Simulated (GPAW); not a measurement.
# Near-edge structure at the In K edge of InHO2 (Pnnm)

Aim: the near-edge shape at the In K edge of InHO2 (Pnnm), and what the core hole does to it.

Method: X-ray absorption from dipole matrix elements to empty bands, plane-wave PAW LDA, in GPAW 26.7.0.

## (1) Set-up

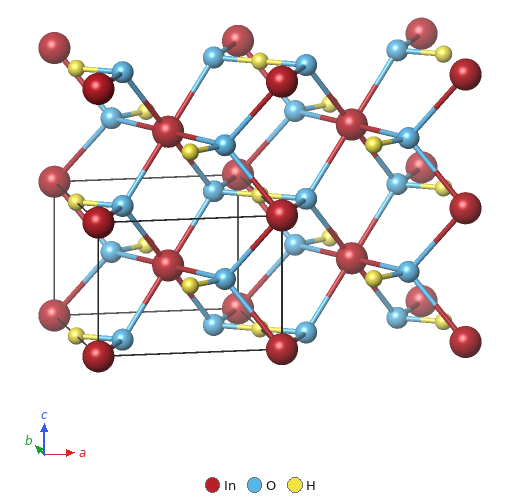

Start, viewed slightly off an axis; indium red, oxygen blue, hydrogen yellow. 2×1×2 cells are drawn. Some periodic images of atoms are drawn too.

Coordinates:

```cif
data_structure
_symmetry_space_group_name_H-M 'P 1'
_symmetry_Int_Tables_number 1
_cell_length_a 4.5239
_cell_length_b 5.2806
_cell_length_c 3.2885
_cell_angle_alpha 90.000
_cell_angle_beta 90.000
_cell_angle_gamma 90.000
_cell_volume 78.56
loop_
_atom_site_label
_atom_site_type_symbol
_atom_site_fract_x
_atom_site_fract_y
_atom_site_fract_z
_atom_site_occupancy
In1 In 0.00000 0.00000 0.00000 1
In2 In 0.50000 0.50000 0.50000 1
O3 O 0.77966 0.63063 0.00000 1
O4 O 0.22034 0.36937 0.00000 1
O5 O 0.72034 0.13063 0.50000 1
O6 O 0.27966 0.86937 0.50000 1
H7 H 0.00000 0.50000 0.00000 1
H8 H 0.50000 0.00000 0.50000 1
```

## (2) The field without a hole

The ground state comes first: it tells whether the system has a gap, which decides how the excited electron is treated.

scf.py reads:

```python
import numpy as np
from ase import Atoms
from ase.parallel import parprint, paropen
from gpaw import GPAW, PW, FermiDirac, Mixer, MixerDif, setup_paths
from gpaw.test import gen
setup_paths.insert(0, '.')
gen('In', name='nch1s', xcname='LDA', corehole=(1, 0, 0), write_xml=True)
from gpaw.mpi import world
world.barrier()

atoms = Atoms('In2O4H2',
    cell=[[4.52393272, 0, 0],
     [0, 5.28057867, 0],
     [0, 0, 3.28850539]],
    scaled_positions=[[0, 0, 0],
     [0.5, 0.5, 0.5],
     [0.77965593, 0.63063137, 0],
     [0.22034407, 0.36936863, 0],
     [0.72034407, 0.13063137, 0.5],
     [0.27965593, 0.86936863, 0.5],
     [0, 0.5, 0],
     [0.5, 0, 0.5]],
    pbc=True)
atoms.calc = calc = GPAW(legacy_gpaw=True, mode=PW(500, force_complex_dtype=True), xc='LDA', setups={0: 'nch1s'},
    kpts={'size': (6, 5, 8), 'gamma': True}, occupations=FermiDirac(0.05),
    charge=0, mixer=Mixer(0.1, 5, 50), maxiter=150,
    convergence={'density': 0.0001, 'eigenstates': 1e-6}, txt='scf.txt')
energy = atoms.get_potential_energy() + calc.get_reference_energy()
ef = calc.get_fermi_level()
out = dict(energy=energy, fermi=ef, forces=atoms.get_forces().tolist())
parprint(f'all-electron energy {energy:.4f} eV, Fermi level {ef:.4f} eV')
ev = np.array([[calc.get_eigenvalues(k, s) for k in range(len(calc.get_ibz_k_points()))] for s in range(calc.get_number_of_spins())])
out['homo'], out['lumo'], out['counts'] = ev[ev < ef].max(), ev[ev > ef].min(), sorted(set((ev < ef).sum((0, 2)).tolist()))
out['filled'] = (ev[:, 0] < ef).sum(1).tolist()
import json
with paropen('out.json', 'w') as f:
    json.dump(out, f)
```

Run with:

```sh
$ OMP_NUM_THREADS=1 mpirun -n 4 gpaw python scf.py
```

Numbers of over 12 decimals in the logs are rounded to 6 here.

Log:

```text
Input parameters:
  convergence: {density: 0.0001,
                eigenstates: 1e-06}
  kpts: {gamma: True,
         size: (6, 5, 8)}
  maxiter: 150
  mixer: {backend: pulay,
          beta: 0.1,
          method: separate,
          nmaxold: 5,
          weight: 50}
  mode: {ecut: 500.0,
         force_complex_dtype: True,
         name: pw}
  occupations: {fixmagmom: False,
                name: fermi-dirac,
                width: 0.05}
  setups: {0: nch1s}

Initialize ...

[... PAW data sets ...]

Reference energy: -327804.471033  # eV

Spin-paired calculation

[... convergence settings ...]
Symmetries present (total): 4
  [... symmetry matrices ...]

240 k-points: 6 x 5 x 8 Monkhorst-Pack grid + [1/12,0.000000,1/16]
80 k-points in the irreducible part of the Brillouin zone
       k-points in crystal coordinates                weights
   0:     0.00000000    0.00000000    0.00000000          1/240
   1:     0.00000000    0.00000000    0.12500000          2/240
   2:     0.00000000    0.00000000    0.25000000          2/240
   3:     0.00000000    0.00000000    0.37500000          2/240
   4:     0.00000000    0.00000000    0.50000000          1/240
   5:     0.00000000    0.20000000    0.00000000          2/240
   6:     0.00000000    0.20000000    0.12500000          4/240
   7:     0.00000000    0.20000000    0.25000000          4/240
   8:     0.00000000    0.20000000    0.37500000          4/240
   9:     0.00000000    0.20000000    0.50000000          2/240
          ...
  79:     0.50000000    0.40000000    0.50000000          2/240

Wave functions: Plane wave expansion
  Cutoff energy: 500.000 eV
  Number of coefficients (min, max): 1968, 2028
  Pulay-stress correction: 0.000000 eV/Ang^3 (de/decut=0.000000)
  Using FFTW library
  Wavefunction extrapolation:
    Improved wavefunction reuse through dual PAW basis

Occupation numbers: Fermi-Dirac:
  width: 0.0500  # eV

Eigensolver
   Davidson(niter=2)

Densities:
  Coarse grid: 24*28*18 grid
  Fine grid: 48*56*36 grid
  Total Charge: 0.000000

Density mixing:
  Method: separate
  Backend: pulay
  Linear mixing parameter: 0.1
  old densities: 5
  Width of damping distribution: 1.1
  Damping of long wavelength oscillations: 50

[... Hamiltonian set-up ...]
Number of atoms: 8
Number of atomic orbitals: 36
Number of bands in calculation: 36
Number of valence electrons: 52
Bands to converge: occupied

... initialized

Initializing position-dependent things.

Density initialized from atomic densities
Creating initial wave functions:
  36 bands from LCAO basis set

Positions:
   0 In     0.000000    0.000000    0.000000    ( 0.0000,  0.0000,  0.0000)
   1 In     2.261966    2.640289    1.644253    ( 0.0000,  0.0000,  0.0000)
   2 O      3.527111    3.330099    0.000000    ( 0.0000,  0.0000,  0.0000)
   3 O      0.996822    1.950480    0.000000    ( 0.0000,  0.0000,  0.0000)
   4 O      3.258788    0.689809    1.644253    ( 0.0000,  0.0000,  0.0000)
   5 O      1.265145    4.590769    1.644253    ( 0.0000,  0.0000,  0.0000)
   6 H      0.000000    2.640289    0.000000    ( 0.0000,  0.0000,  0.0000)
   7 H      2.261966    0.000000    1.644253    ( 0.0000,  0.0000,  0.0000)

Unit cell:
           periodic     x           y           z      points  spacing
  1. axis:    yes    4.523933    0.000000    0.000000    24     0.1885
  2. axis:    yes    0.000000    5.280579    0.000000    28     0.1886
  3. axis:    yes    0.000000    0.000000    3.288505    18     0.1827

  Lengths:   4.523933   5.280579   3.288505
  Angles:   90.000000  90.000000  90.000000

Effective grid spacing dv^(1/3) = 0.1866

iter:   1   -52.954460
iter:   2   -50.471902   -1.17  -0.93
iter:   3   -47.999507   -0.72  -1.04
iter:   4   -47.894930   -2.43  -1.41
iter:   5   -47.860722   -2.73  -1.77
iter:   6   -47.862561   -3.21  -2.59
iter:   7   -47.854887c  -3.85  -2.41
iter:   8   -47.854694c  -4.67  -3.02
iter:   9   -47.854781c  -5.17  -3.35
iter:  10   -47.854648c  -5.45  -3.38
iter:  11   -47.854652c  -6.13c -4.03c

Converged after 11 iterations.

Dipole moment: (0.000000, -0.000000, -0.000000) |e|*Ang

Energy contributions relative to reference atoms: (reference = -327804.471033)

Kinetic:        +72.518447
Potential:      -66.549581
External:        +0.000000
XC:             -53.833625
Entropy (-ST):   -0.000000
Local:           +0.010108
SIC:             +0.000000
--------------------------
Free energy:    -47.854652
Extrapolated:   -47.854652

Showing only first 2 kpts
 Kpt  Band  Eigenvalues  Occupancy
  0    24      4.34826    2.00000
  0    25      4.41791    2.00000
  0    26      6.31749    0.00000
  0    27     11.04502    0.00000

  1    24      4.10279    2.00000
  1    25      4.30041    2.00000
  1    26      7.04428    0.00000
  1    27     11.27619    0.00000

Fermi level: 5.44552

Gap: 1.900 eV
Transition (v -> c):
  (s=0, k=0, n=25, [0.00, 0.00, 0.00]) -> (s=0, k=0, n=26, [0.00, 0.00, 0.00])
No difference between direct/indirect transitions

Forces in eV/Ang:
  0 In    0.00000    0.00000    0.00000
  1 In    0.00000    0.00000    0.00000
  2 O    -0.15192    0.08480    0.00000
  3 O     0.15192   -0.08480    0.00000
  4 O     0.15192    0.08480    0.00000
  5 O    -0.15192   -0.08480    0.00000
  6 H     0.00000    0.00000    0.00000
  7 H     0.00000    0.00000    0.00000
Scalar-relativistic atomic LDA calculation for In (Indium, Z=49)
Core hole in 1s state (1s occupation: 2.0)
750 radial gridpoints.
|------------------------------------------------|
|------------------------------------------------|
[... the atom generator's iteration count ...]

Energy contributions:
-------------------------
Kinetic:    +6115.706985
XC:          -154.227029
Potential: -11835.281838
-------------------------
Total:      -5873.801881

state      eigenvalue         ekin         rmax
-----------------------------------------------
1s^2.0 : -1017.581163  1293.631098        0.019
2s^2.0 :  -152.446255   268.061049        0.109
2p^6.0 :  -137.031768   255.000706        0.087
3s^2.0 :   -28.909165    75.654698        0.316
3p^6.0 :   -23.842856    70.276235        0.309
3d^10.0:   -15.913640    63.755979        0.258
4s^2.0 :    -4.386138    20.023956        0.769
4p^6.0 :    -2.868927    16.821852        0.815
4d^10.0:    -0.688051    10.519707        0.931
5s^2.0 :    -0.311406     2.273089        2.145
5p^1.0 :    -0.099218     1.069591        2.831
-----------------------------------------------
(units: Bohr and Hartree)

Generating PAW setup
Kinetic energy of the core from tauc = 6169.397021903887
Cutoffs:
rc(s)=2.240
rc(p)=2.350
rc(d)=2.170
rc(vbar)=2.230
rc(comp)=2.150
rc(nct)=2.350

Kinetic energy of the core states: 6004.894149
Charge: 0.0
Core electrons: 36.0
Valence electrons: 13.0
Pseudo-core charge: 0.566428
Shape function alpha=2.163
Pseudo-electron charge 6.831912
state    eigenvalue         norm
--------------------------------
5s(2) :    -0.311406     1.087807
*s    :     0.688594
5p(1) :    -0.099218     1.008179
*p    :     0.900782
4d(10):    -0.688051     0.308169
*d    :     0.311949
--------------------------------

Diagonalizing with gridspacing h=0.050

state   all-electron     PAW
-------------------------------
5s:      -0.311406    -0.312130
5p:      -0.099218    -0.099945
4d:      -0.688051    -0.689005
*f:                    0.063553
-------------------------------
all-electron energy -327852.3257 eV, Fermi level 5.4455 eV
```

The job ended after 20 s (4 MPI ranks of Intel Xeon Platinum 8488C (Sapphire Rapids), shared host; peak memory 0.24 GiB).

The mesh shows a gap of 1.90 eV, so the hole is first treated in a charged cell, without the excited electron.

## (3) Spectrum without a core hole, In atom 1

This cheap baseline ignores the attraction of the hole: it shows the absorber's empty states as they are in the ground state. The data set with a hole of occupation 0 only carries the core orbital.

The absorber has 6 O at 2.19 Å (octahedral, site symmetry 2/m).

xas.py reads:

```python
import numpy as np
from ase import Atoms
from ase.parallel import parprint, paropen
from gpaw import GPAW, PW, FermiDirac, Mixer, MixerDif, setup_paths
from gpaw.test import gen
setup_paths.insert(0, '.')
gen('In', name='nch1s', xcname='LDA', corehole=(1, 0, 0), write_xml=True)
from gpaw.mpi import world
world.barrier()

atoms = Atoms('In2O4H2',
    cell=[[4.52393272, 0, 0],
     [0, 5.28057867, 0],
     [0, 0, 3.28850539]],
    scaled_positions=[[0, 0, 0],
     [0.5, 0.5, 0.5],
     [0.77965593, 0.63063137, 0],
     [0.22034407, 0.36936863, 0],
     [0.72034407, 0.13063137, 0.5],
     [0.27965593, 0.86936863, 0.5],
     [0, 0.5, 0],
     [0.5, 0, 0.5]],
    pbc=True)
atoms.calc = calc = GPAW(legacy_gpaw=True, mode=PW(500, force_complex_dtype=True), xc='LDA', setups={0: 'nch1s'},
    kpts={'size': (6, 5, 8), 'gamma': True}, occupations=FermiDirac(0.02),
    charge=0, mixer=Mixer(0.1, 5, 50), maxiter=150,
    convergence={'density': 0.0001, 'eigenstates': 1e-6}, txt='scf.txt')
energy = atoms.get_potential_energy() + calc.get_reference_energy()
ef = calc.get_fermi_level()
out = dict(energy=energy, fermi=ef, forces=atoms.get_forces().tolist())
parprint(f'all-electron energy {energy:.4f} eV, Fermi level {ef:.4f} eV')
ev = np.array([[calc.get_eigenvalues(k, s) for k in range(len(calc.get_ibz_k_points()))] for s in range(calc.get_number_of_spins())])
out['homo'], out['lumo'], out['counts'] = ev[ev < ef].max(), ev[ev > ef].min(), sorted(set((ev < ef).sum((0, 2)).tolist()))
out['filled'] = (ev[:, 0] < ef).sum(1).tolist()

from ase.units import Ha
from gpaw.xas import dipole_matrix_elements
nb = int(calc.get_number_of_electrons() / 2) + 50
top, nb = nb, nb + 8 + nb // 12
nscf = calc.fixed_density(kpts={'size': (4, 4, 6), 'gamma': True}, nbands=nb,
    convergence={'bands': top, 'eigenstates': 5e-3}, maxiter=60, txt='nscf.txt')
cell = atoms.cell.array
ops = [cell.T @ U.T @ np.linalg.inv(cell.T) for U in nscf.wfs.kd.symmetry.op_scc]
filled = [26]  # bands filled in the ground state, by spin
E = np.arange(-25, 34, 0.1)
fwhm = np.interp(E, [4, 25], [7.91, 7.91])
Y, X, zero, highest = 0, 0, 1e9, 1e9
for spin in range(nscf.get_number_of_spins()):
    wfs = nscf.wfs
    mine = wfs.bd.get_slice()  # this rank's bands
    A = dipole_matrix_elements(wfs.setups[0])
    eps = np.zeros((wfs.kd.nibzkpts, nb))
    d = np.zeros((3, A.shape[1], wfs.kd.nibzkpts, nb), complex)
    for kpt in wfs.kpt_u:
        if kpt.s == spin and 0 in kpt.P_ani:
            eps[kpt.k, mine] = kpt.eps_n * Ha
            d[:, :, kpt.k, mine] = (kpt.weight * wfs.nspins / 2) ** 0.5 * np.inner(A, kpt.P_ani[0])
    world.sum(eps)
    world.sum(d)
    T = np.einsum('amkn,bmkn->abkn', d, d.conj()).real
    T = sum(np.einsum('ai,ijkn,bj->abkn', R, T, R) for R in ops) / len(ops)
    empty = np.ones_like(eps, bool) & (np.arange(nb) >= filled[spin])
    zero, highest = min(zero, eps[empty].min()), min(highest, eps[:, top - 1].min())
    lines = [(eps, T, empty)] if spin == 0 else lines + [(eps, T, empty)]
for eps, T, empty in lines:
    f = np.einsum('aakn->akn', T).reshape(3, -1)
    x = eps.ravel() - zero
    w = np.interp(x, E, fwhm) / 2.35482
    g = np.exp(-0.5 * ((E[:, None] - x) / w) ** 2) / (w * (2 * np.pi) ** 0.5)
    Y = Y + (f * empty.ravel()) @ g.T
    X = X + (f * ~empty.ravel()) @ g.T
out.update(E=E.round(2).tolist(), xas=Y.tolist(), xes=X.tolist(), zero=zero, valid=highest - zero, nk=len(eps), nb=nb)
for i in range(0, len(E), 10):
    parprint(f'{E[i]:7.2f}', *(f'{v:10.3e}' for v in Y[:, i]))
import json
with paropen('out.json', 'w') as f:
    json.dump(out, f)
```

Run with:

```sh
$ OMP_NUM_THREADS=1 mpirun -n 4 gpaw python xas.py
```

Log:

```text
Input parameters:
  convergence: {density: 0.0001,
                eigenstates: 1e-06}
  kpts: {gamma: True,
         size: (6, 5, 8)}
  maxiter: 150
  mixer: {backend: pulay,
          beta: 0.1,
          method: separate,
          nmaxold: 5,
          weight: 50}
  mode: {ecut: 500.0,
         force_complex_dtype: True,
         name: pw}
  occupations: {fixmagmom: False,
                name: fermi-dirac,
[...]
*d    :     0.311949
--------------------------------

Diagonalizing with gridspacing h=0.050

state   all-electron     PAW
-------------------------------
5s:      -0.311406    -0.312130
5p:      -0.099218    -0.099945
4d:      -0.688051    -0.689005
*f:                    0.063553
-------------------------------
all-electron energy -327852.3257 eV, Fermi level 4.9197 eV
[...]
32.00  1.329e-08  1.243e-08  1.155e-08
  33.00  1.314e-08  1.241e-08  1.127e-08
[key lines of the parts left out:]
Converged after 11 iterations.
Dipole moment: (0.000000, -0.000000, -0.000000) |e|*Ang
Free energy:    -47.854652
Fermi level: 4.91972
```

Elapsed: 33 s, on 4 MPI ranks; peak memory 0.32 GiB; 2.2 min of CPU time.

The In K spectrum, In atom 1, no core hole (energy from the lowest empty level; intensity scaled to a mean of 1 over the first 20 eV; polarised curves are means over the symmetry-equivalent atoms):

| E (eV) | isotropic | ε ∥ x | ε ∥ y | ε ∥ z |
| --- | --- | --- | --- | --- |
| -2.0 | 0.03 | 0.04 | 0.03 | 0.02 |
| -0.5 | 0.08 | 0.10 | 0.08 | 0.06 |
| 1.0 | 0.17 | 0.21 | 0.18 | 0.13 |
| 2.5 | 0.34 | 0.40 | 0.35 | 0.26 |
| 4.0 | 0.57 | 0.65 | 0.60 | 0.47 |
| 5.5 | 0.87 | 0.94 | 0.90 | 0.77 |
| 7.0 | 1.18 | 1.21 | 1.20 | 1.13 |
| 8.5 | 1.42 | 1.40 | 1.41 | 1.46 |
| 10.0 | 1.54 | 1.47 | 1.49 | 1.67 |
| 11.5 | 1.53 | 1.44 | 1.46 | 1.68 |
| 13.0 | 1.40 | 1.32 | 1.35 | 1.52 |
| 14.5 | 1.23 | 1.17 | 1.24 | 1.27 |
| 16.0 | 1.06 | 1.02 | 1.13 | 1.04 |
| 17.5 | 0.94 | 0.91 | 1.02 | 0.88 |
| 19.0 | 0.86 | 0.84 | 0.92 | 0.82 |
| 20.5 | 0.81 | 0.79 | 0.83 | 0.80 |
| 22.0 | 0.77 | 0.77 | 0.75 | 0.79 |
| 23.5 | 0.74 | 0.76 | 0.69 | 0.78 |
| 25.0 | 0.72 | 0.74 | 0.65 | 0.76 |
| 26.5 | 0.69 | 0.73 | 0.63 | 0.71 |
| 28.0 | 0.66 | 0.70 | 0.62 | 0.66 |
| 29.5 | 0.63 | 0.67 | 0.60 | 0.61 |
| 31.0 | 0.60 | 0.64 | 0.60 | 0.57 |

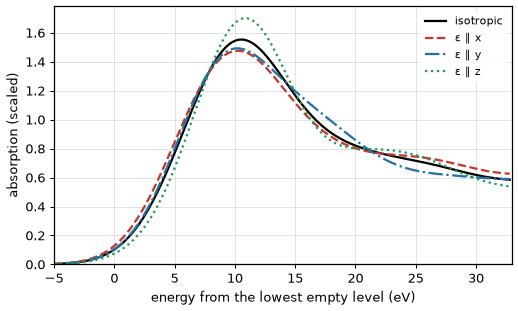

The In K edge, In atom 1, no core hole: main maxima at 10.6 eV.

Main maxima below 30 eV (height): 10.6 eV (1.55). A K edge sees empty p states on the absorber.

The same matrix elements for filled bands give the In K emission of In atom 1 (ground-state approximation; energy from the lowest empty level, largest value 1):

| E (eV) | emission |
| --- | --- |
| -24.0 | 0.03 |
| -22.5 | 0.05 |
| -21.0 | 0.07 |
| -19.5 | 0.09 |
| -18.0 | 0.10 |
| -16.5 | 0.09 |
| -15.0 | 0.08 |
| -13.5 | 0.09 |
| -12.0 | 0.15 |
| -10.5 | 0.27 |
| -9.0 | 0.46 |
| -7.5 | 0.70 |
| -6.0 | 0.91 |
| -4.5 | 1.00 |
| -3.0 | 0.92 |
| -1.5 | 0.71 |
| 0.0 | 0.46 |
| 1.5 | 0.25 |
| 3.0 | 0.11 |

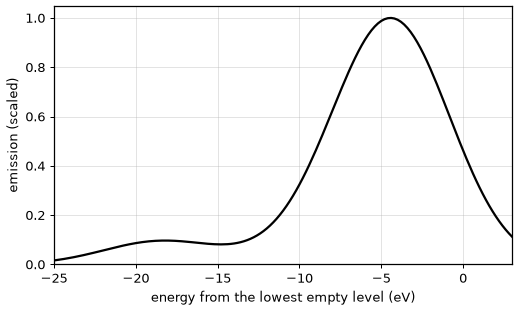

X-ray emission from the filled bands.

Emission maxima: -4.4 eV (1.00).

## (4) Reference energy of the supercell

The photon energy needs a difference of total energies, so the cell and mesh of the coming hole run are first run without a hole.

scf.py, as its differences from that of step 2:

```diff
@@ -10,17 +10,25 @@
 
-atoms = Atoms('In2O4H2',
-    cell=[[4.52393272, 0, 0],
-     [0, 5.28057867, 0],
-     [0, 0, 3.28850539]],
+atoms = Atoms('In4O8H4',
+    cell=[[-4.52393272, 0, -3.28850539],
+     [4.52393272, 0, -3.28850539],
+     [0, -5.28057867, -3.28850539]],
     scaled_positions=[[0, 0, 0],
-     [0.5, 0.5, 0.5],
-     [0.77965593, 0.63063137, 0],
-     [0.22034407, 0.36936863, 0],
-     [0.72034407, 0.13063137, 0.5],
-     [0.27965593, 0.86936863, 0.5],
-     [0, 0.5, 0],
-     [0.5, 0, 0.5]],
+     [0.5, 0.5, 0],
+     [0.75, 0.25, 0.5],
+     [0.25, 0.75, 0.5],
+     [0.92548772, 0.70514365, 0.36936863],
+     [0.42548772, 0.20514365, 0.36936863],
+     [0.07451228, 0.29485635, 0.63063137],
+     [0.57451228, 0.79485635, 0.63063137],
+     [0.45514365, 0.17548772, 0.86936863],
+     [0.95514365, 0.67548772, 0.86936863],
+     [0.04485635, 0.32451228, 0.13063137],
+     [0.54485635, 0.82451228, 0.13063137],
+     [0.25, 0.25, 0.5],
+     [0.75, 0.75, 0.5],
+     [0.5, 0, 0],
+     [0, 0.5, 0]],
     pbc=True)
 atoms.calc = calc = GPAW(legacy_gpaw=True, mode=PW(500, force_complex_dtype=True), xc='LDA', setups={0: 'nch1s'},
-    kpts={'size': (6, 5, 8), 'gamma': True}, occupations=FermiDirac(0.05),
+    kpts={'size': (4, 4, 4), 'gamma': True}, occupations=FermiDirac(0.02),
     charge=0, mixer=Mixer(0.1, 5, 50), maxiter=150,
```

Run with:

```sh
$ OMP_NUM_THREADS=1 mpirun -n 4 gpaw python scf.py
```

Log:

```text
Input parameters:
  convergence: {density: 0.0001,
                eigenstates: 1e-06}
  kpts: {gamma: True,
         size: (4, 4, 4)}
  maxiter: 150
  mixer: {backend: pulay,
          beta: 0.1,
          method: separate,
          nmaxold: 5,
          weight: 50}
  mode: {ecut: 500.0,
         force_complex_dtype: True,
         name: pw}
  occupations: {fixmagmom: False,
                name: fermi-dirac,
[...]
warnings.warn(
<dir> UserWarning: Using symmetrized grid: (35,35,35).

  warnings.warn('Using symmetrized grid: ({},{},{}).\n'.format(*N_c))
<dir> UserWarning: Using symmetrized grid: (35,35,35).

  warnings.warn('Using symmetrized grid: ({},{},{}).\n'.format(*N_c))
<dir> UserWarning: Using symmetrized grid: (35,35,35).

  warnings.warn('Using symmetrized grid: ({},{},{}).\n'.format(*N_c))
all-electron energy -655704.6578 eV, Fermi level 4.9197 eV
[key lines of the parts left out:]
Converged after 12 iterations.
Dipole moment: (0.000000, 0.000000, 0.000000) |e|*Ang
Free energy:    -95.715716
Fermi level: 4.91974
```

It took 39 s on 4 MPI ranks; peak memory 0.32 GiB.

Reference energy: -655704.658 eV with the cores included.

(Part 1 of 2 ends here.)

[Banner, clock and machine lines of the logs are left out without a mark of their own.]

[Logs are printed without paths, hosts, clocks, repeated set-up lines and the standing remarks that a program may print on its own settings, such as how far it seeks lower states.]

[Hosts, paths, dates, database ids (printed as entryN), source tags and the programs' standing remarks are cut or masked in the printed files.]

[Lists of maxima count a maximum above −3 eV only where it reaches 4 % of the highest in the window and stands out from its surroundings by 2 % of it (1.5 % where it reaches 55 %); shoulders and weaker maxima are passed over, and of the rest the first, up to two pre-edge ones and the few strongest are named.]
